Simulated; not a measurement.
# Absorption coefficient of SnSe

SnSe (space group Pnma, No. 62), with a = 11.420 Å, b = 4.190 Å and c = 4.460 Å. The program computed the response with PBE, for independent particles, on a mesh of 2 × 6 × 6 k-points, with Gaussian lines of 0.17 eV full width. The curve follows from the dielectric function for the field along the crystal's 4.19 Å period.

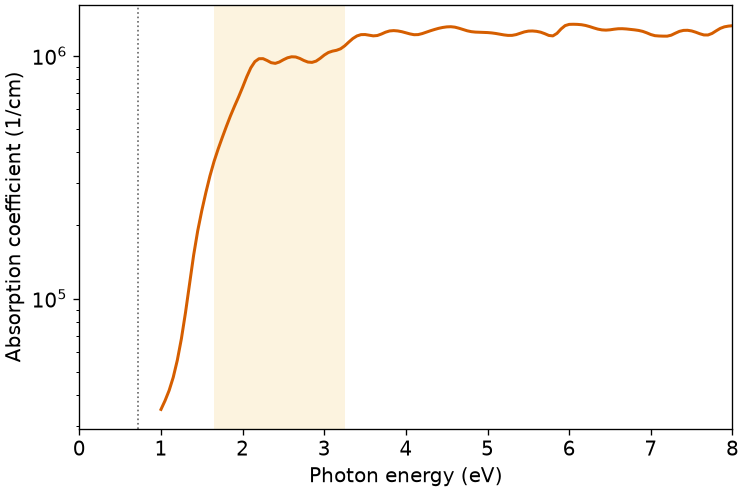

The dotted line marks the smallest vertical gap on the mesh, 0.72 eV. The absorption curve is drawn from 1.0 eV on, since nearer the gap the width of the lines shapes it. At 2.0 eV the coefficient is 740000 per cm, so the intensity falls to 1/e within 13.5 nm. Visible light is shaded.

Small bumps, above all near the onset, can be left over from the k-mesh. Local fields are left out. PBE as a rule gives too small a gap, so direct absorption probably starts at a higher energy in the real crystal. Spin–orbit coupling, sizeable for Sn, isn't included.

Measured cost: 3.7 min on 4 threads of Arm Neoverse V1, shared host (SCF and optical response, PBE, SnSe, 8 atoms, k-mesh 2×5×5, cutoff 420 eV, dense mesh 2×6×6).
